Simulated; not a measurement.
# PtTeSe bilayer: X-ray emission and the states behind it

PtTeSe bilayer; a = 3.833 Å in the plane. A PBEsol calculation by the program (a plane-wave cutoff of 420 eV and 12 × 12 × 1 k-points). Each emission line was made from the density of states around the emitting atom, broadened by 0.2 eV (Gaussian, full width), by the core hole's lifetime and by 0.08 eV more for each eV of depth, for the lifetime of the hole that is left in the band, without transition matrix elements; energies count from the Fermi level, not from the core level.

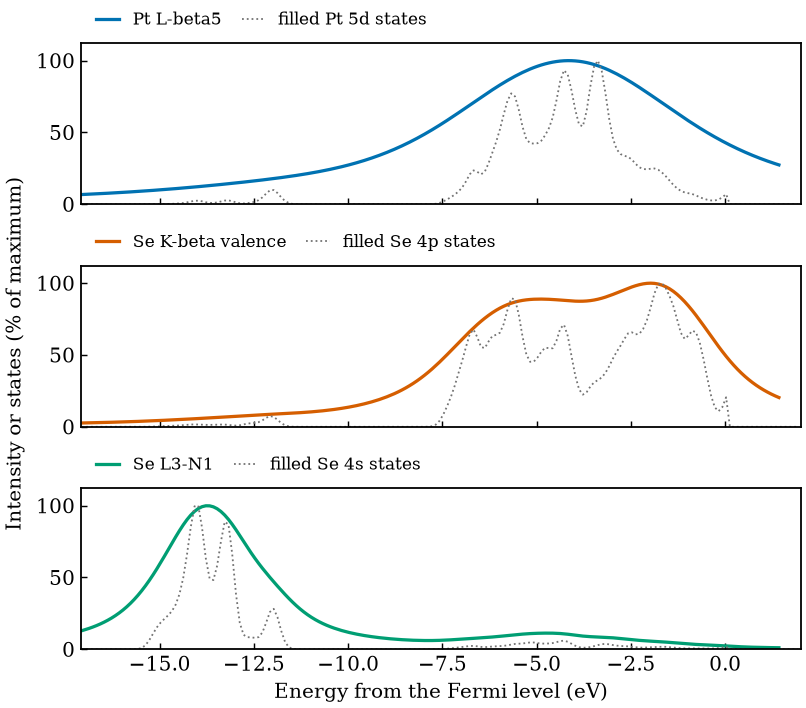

Maxima of at least 15 % of a line's height: Pt L-beta5 at −4.2 eV; Se K-beta valence at −4.9 eV (89 %) and −2.0 eV (100 %); Se L3-N1 at −13.8 eV. Each line shows only some of the states around its own atom: Pt L-beta5 the d states of Pt; Se K-beta valence the p states of Se; Se L3-N1 the s states of Se.

Spin–orbit coupling is left out; with Pt and Te it would split and shift some states.

Cost of the run (SCF, states at listed k-points, fields at the nuclei and DOS, PBEsol, TePtSe, 6 atoms, k-mesh 12×12×1, cutoff 420 eV): 28 s of wall time on 4 threads of Arm Neoverse V2, shared host.
